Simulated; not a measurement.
**Single-point calculation, with input and output: TiSi**

TiSi (Amm2, 2 atoms in the cell), computed with DFT LDA, scalar-relativistic, plane waves, PAW, no spin polarisation.

The structure derives from a Materials Project entry. It belongs to a series of runs on one base structure; here: functional: LDA.

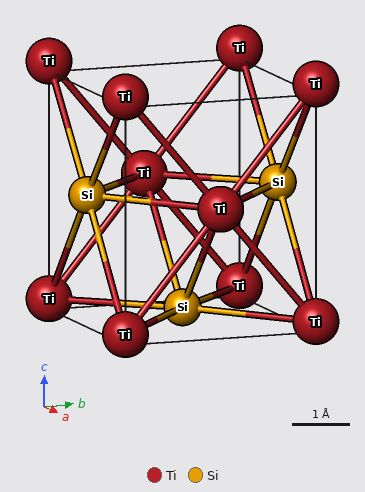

**Figure 1.** The structure (ball-and-stick view of the cell 2 times as large as that of the calculation, set on its symmetry axes, seen slightly off an axis). An atom can appear more than once, as a periodic image.

The input:
```yaml
crystal:
  lattice:
    - [3.798949, 0.0, 0.0]
    - [0.0, 1.806697, 2.139481]
    - [0.0, -1.806697, 2.139481]
  atoms:
    - { symbol: Ti, position: [0.0, 0.044836, 0.044836] }
    - { symbol: Si, position: [0.5, 0.556664, 0.556664] }
basis:
  ecutwfc: 420
kpoints:
  mp_grid: { grid: [12, 16, 16] }
hamiltonian:
  xc: lda
scf:
  occupations: { method: gaussian, width: 0.1 }
output:
  forces: true
  stress: true
  eigenvalues: true
  write_density: true
  write_potential: true
  elf: true
  volumetric_format: npy
```

Command:
```bash
dft run input.yaml --threads 1 --pin off --max-ram 2560MiB --backend cpu --events-out ev --progress --plain --runs-dir out
```

Output:
```
Engine: dft, aarch64-unknown-linux-gnu
Pseudopotentials: kind: paw
Pseudopotential: Ti, paw, valence charge 12, recommended cutoff 420 eV (normal), Ti.paw
Pseudopotential: Si, paw, valence charge 4, recommended cutoff 420 eV (normal), Si.paw
Functional definition: SPW92
  exchange = slater_x
  correlation = pw_c
Crystal: 2 atoms, lattice volume = 29.369 Å³
Basis set: ecut = 420 eV, 573 PW (Γ)
Bands: 12, of which v1, the nominal top of the filled ones, is band 8 counted from 1 (7 counted from 0)
Symmetry: 4 space group operations
Space group: Amm2 (ITA 38), of the structure as read, at distance tolerance 3.1e-5 Å
k-points: 511 of 3072 (time reversal used)
Non-local potential: Ti, projectors of the file, l = 0: 3, l = 1: 2, l = 2: 3, l = 3: 1
Non-local potential: Si, projectors of the file, l = 0: 2, l = 1: 2, l = 2: 2
PAW form: soft (Blöchl's): semilocal exchange-correlation on the pseudo side does not see the compensation charge
PAW frozen core: Ti, regenerated for the run's functional, and the local potential with it (the file was generated under x = pbe(κ = 0.804, μ = 0.2195149727645171), c = pbe(β = 0.06672455060314922))
PAW frozen core: Si, regenerated for the run's functional, and the local potential with it (the file was generated under x = pbe(κ = 0.804, μ = 0.2195149727645171), c = pbe(β = 0.06672455060314922))
PAW one-centre angular grid: Ti, 590 points (default); XC on 64 Gauss nodes
PAW one-centre angular grid: Si, 110 points (default); XC on 64 Gauss nodes
Initial density: superposition of atomic densities (neutral atoms: chi_scale 0, normalization atom), corrected by the library's trained network
Initial wavefunctions: pseudopotential atomic-orbital guess
Functional: x = slater, c = lda
SCF iter   1: F=—  HF=-3060.164991 eV  |F-HF|=—  |Δ(HF+E_count)|=         —  Δρ=6.37e-3  dr2=6.30e-3  ethr=1.77e-3  ⟨swp⟩=5.0  Hψ=33050  notcnv=0
preconditioner: auto → none  [metal: Δε(μ)=0.002 eV  Ē_g=6.113 eV  σ=0.100 eV  W_gap=0.01  n_scr=6 (ndim 8)  ℏωp=19.4 eV  f_vac=0.000  D(μ)=1.30/eV (n_scr^D=14)  sad-step TF]
SCF iter   2: F=—  HF=-3060.163498 eV  |F-HF|=—  |Δ(HF+E_count)|=   1.49e-3  Δρ=3.46e-3  dr2=2.00e-3  ethr=3.94e-5  ⟨swp⟩=1.0  Hψ=10232  notcnv=0
SCF iter   3: F=—  HF=-3060.163027 eV  |F-HF|=—  |Δ(HF+E_count)|=   4.72e-4  Δρ=3.02e-4  dr2=1.78e-5  ethr=1.25e-5  ⟨swp⟩=2.0  Hψ=8114  notcnv=0
SCF iter   4: F=—  HF=-3060.163024 eV  |F-HF|=—  |Δ(HF+E_count)|=   3.00e-6  Δρ=6.18e-5  dr2=1.37e-6  ethr=1.11e-7  ⟨swp⟩=2.9  Hψ=10312  notcnv=0
iter 5 did not close the SCF: its close was put off for the readings that it lacked (scf_convergence_deferred on its scf_iter line)
SCF iter   5: F=-3060.163023 eV  HF=-3060.163023 eV  |F-HF|=4.94e-9  |Δ(HF+E_count)|=   5.03e-7  Δρ=1.14e-5  dr2=3.24e-8  ethr=8.54e-9  ⟨swp⟩=2.8  Hψ=10214  notcnv=0
SCF iter   6: F=-3060.163023 eV  HF=-3060.163023 eV  |F-HF|=1.31e-10  |Δ(HF+E_count)|=   7.47e-9  Δρ=1.77e-6  dr2=5.84e-10  ethr=2.03e-10  ⟨swp⟩=4.8  Hψ=29462  notcnv=0
SCF 1 converged in 6 iterations: F = -3060.163023 eV  dr2 = 5.84e-10
  greatest PAW one-centre occupation: 0.999 electrons in one spin orbital (limit 2), on the Ti atom at site 0 (counted from 0), in its partial waves of l = 0
```

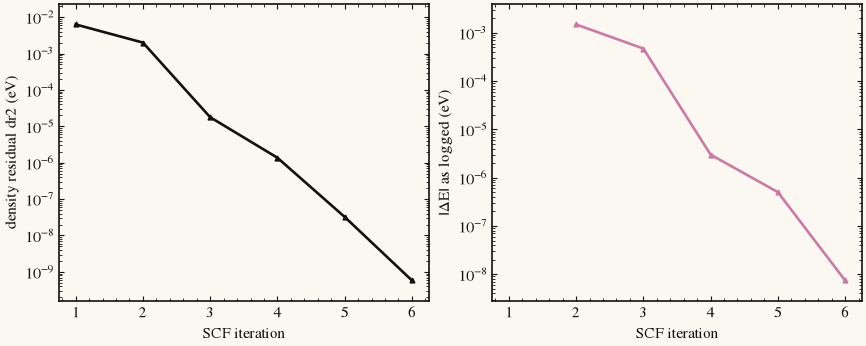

**Figure 2.** Convergence of the self-consistent field: density residual dr2 and size of the energy change against the SCF iteration. The residual falls at every step.

```
SCF converged after 6 iterations
Free energy (F): -3060.163023 eV
Harris-Foulkes:  -3060.163023 eV  (|F-HF|=1.31e-10)
Internal energy: -3060.156535 eV  (E = F + TS)
E sigma→0 (E₀):  -3060.159779 eV
Entropy (-TS):   -0.006488 eV (-3.244 meV/atom)
Fermi energy:    12.988734 eV
--- Per-component energies (eV) ---
  E_band       = -131.081739
  E_kinetic    = 316.388799
  E_local      = -965.369636  (includes V_loc(G=0)·N_el)
  E_nonlocal   = 38.877388
  E_hartree    = 412.766747
  E_xc         = -153.418813
  E_vxc        = -171.340133  (∫ρ·V_xc dr)
  E_paw        = -1485.454711  (= ΣΔE_a)
  E_vpaw       = -175.171988  (= ΣTr[D̂ρ^β])
  E_aug_tail   = 0.000116  (compensation charges beyond the density's cutoff)
  E_ewald      = -1224.356707
  E_core_change = 0.410281  (= ΣΔE_core)
  E_smearing   = -0.006488  (= −TS)
  E_closure    = 0.000000  (closes the sum)
  Σ components = -3060.163023   (vs F -3060.163023, Δ=0.00e0)
--- Forces (eV/Å), atoms counted from 1 ---
  atom   1  Ti    -0.00000000     0.00000000     0.02748477
  atom   2  Si     0.00000000    -0.00000000    -0.02747583
  max |Σ_I F_I| component: 8.94e-6 eV/Å
--- Stress (GPa, compression-positive) ---
       -7.574192      -0.000000      -0.000000
       -0.000000      -7.687001       0.000000
       -0.000000       0.000000      -8.688456
  P = ⅓ Tr σ = -7.9832 GPa (-79.832 kbar)
--- Band table (eV; the first three rows and the last of 511) ---
  k-point 0: bands = ["-43.1007", "-19.8155", "-19.4165", "-19.3030", "1.4111", "10.6535", "11.4688", "11.9392", "14.6143", "15.3096", "15.7622", "18.1081"]
  k-point 1: bands = ["-43.0980", "-19.8128", "-19.4269", "-19.3130", "1.4894", "10.7160", "11.4058", "11.9391", "14.6962", "15.3235", "15.6704", "17.6690"]
  k-point 2: bands = ["-43.0904", "-19.8052", "-19.4677", "-19.3298", "1.7227", "10.8842", "11.2377", "11.8923", "14.8980", "15.3935", "15.4480", "16.6116"]
  k-point 510: bands = ["-42.9648", "-19.8582", "-19.7765", "-19.7121", "8.1844", "9.2353", "9.7752", "9.7797", "15.0972", "15.5466", "15.8642", "17.0502"]
```

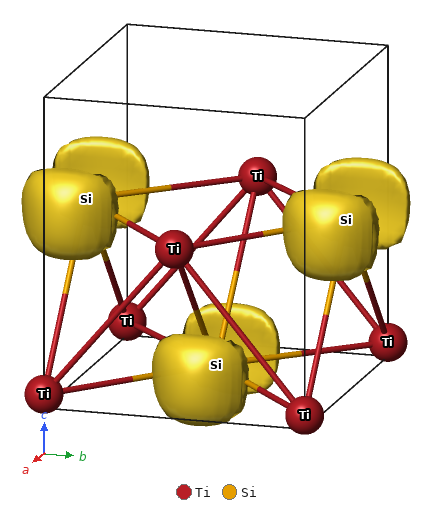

**Figure 3.** Isosurface of the ELF at 0.75 (yellow), seen slightly off an axis. Only the valence region is drawn (cores and ρ < 0.01 e/Å³ removed). Sticks mark near contacts. The outline is the cell set on symmetry axes. Along the contacts the grid gives the following. Ti–Si (2.62 Å): the ELF is about 0.40 at the midpoint. Ti–Ti (2.80 Å): the ELF is about 0.30 at the midpoint (no shared electron pair). In a PAW calculation such maps are meaningful between the atoms, not at the nuclei.

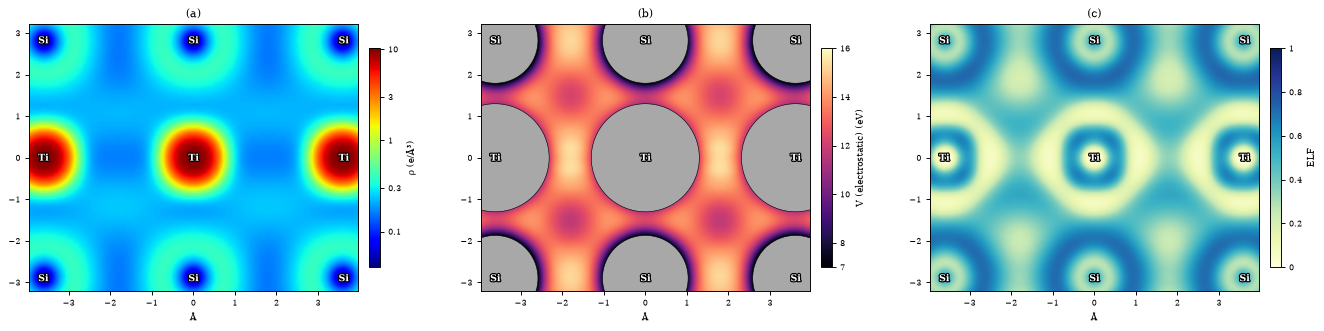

**Figure 4.** (a) valence charge density (pseudo); (b) electrostatic potential energy of an electron; (c) electron localisation function on the (101) plane of the conventional cell. Grey discs, where drawn, cover atomic cores. Ti–Si (2.82 Å): ρ is about 0.23 e/Å³ halfway; the ELF is about 0.35 at the midpoint. Ti–Si (2.90 Å): ρ is about 0.21 e/Å³ halfway; the ELF is about 0.35 at the midpoint. Away from the nuclei the density in this plane falls to 0.16 e/Å³ at its lowest. The strong features right at Ti lie inside the PAW spheres (semicore, d or f shells) and say nothing about bonding. Outside the cores the potential energy rises away from the atoms and is highest about 1.8 Å from the nearest atoms; outside the discs it spans about 8 eV, and its zero is arbitrary.

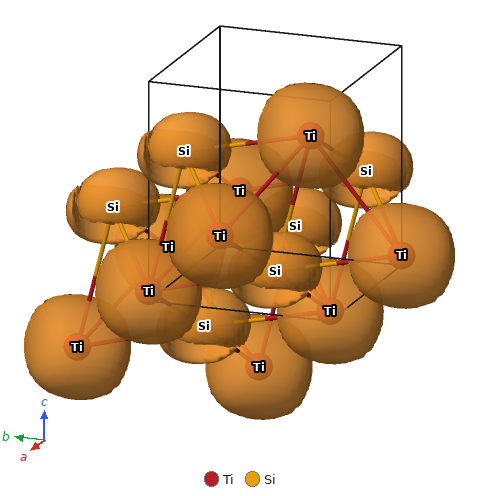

**Figure 5.** Isosurface of the valence electron density at 0.4 e/Å³ (orange), seen at an oblique angle. Sticks mark near contacts. The outline is the cell set on symmetry axes. At this value the density breaks into separate islands; it holds about 60 % of the electrons treated as valence (semicore included). It is pinched off along the Ti–Si (2.62 Å), Ti–Ti (2.80 Å), Ti–Si (2.82 Å) and Ti–Si (2.90 Å) contacts. On the grid the lowest density along these lines, outside the cores, is 0.29 e/Å³ (Ti–Si, 2.62 Å), 0.24 e/Å³ (Ti–Ti, 2.80 Å), 0.22 e/Å³ (Ti–Si, 2.82 Å) and 0.2 e/Å³ (Ti–Si, 2.90 Å).

Summary:

| quantity | value |
| --- | --- |
| outcome | converged |
| space group (tolerance 0.01 Å) | Amm2 (38) |
| electrons treated | 16 |
| free energy | −3060.1630 eV |
| Fermi energy | 12.989 eV |
| gap on the k-point mesh | none (metallic) |
| pressure | −7.98 GPa |
| largest force (length of the vector) | 0.027 eV/Å |
| hardware | 1 thread of Arm Neoverse V1, 24 GiB of memory available, shared host |
| wall time | 26 s |
| peak memory | 0.48 GiB |

Remarks:

The cell is under a tension of 8.0 GPa at this level, so it is not at its equilibrium volume.
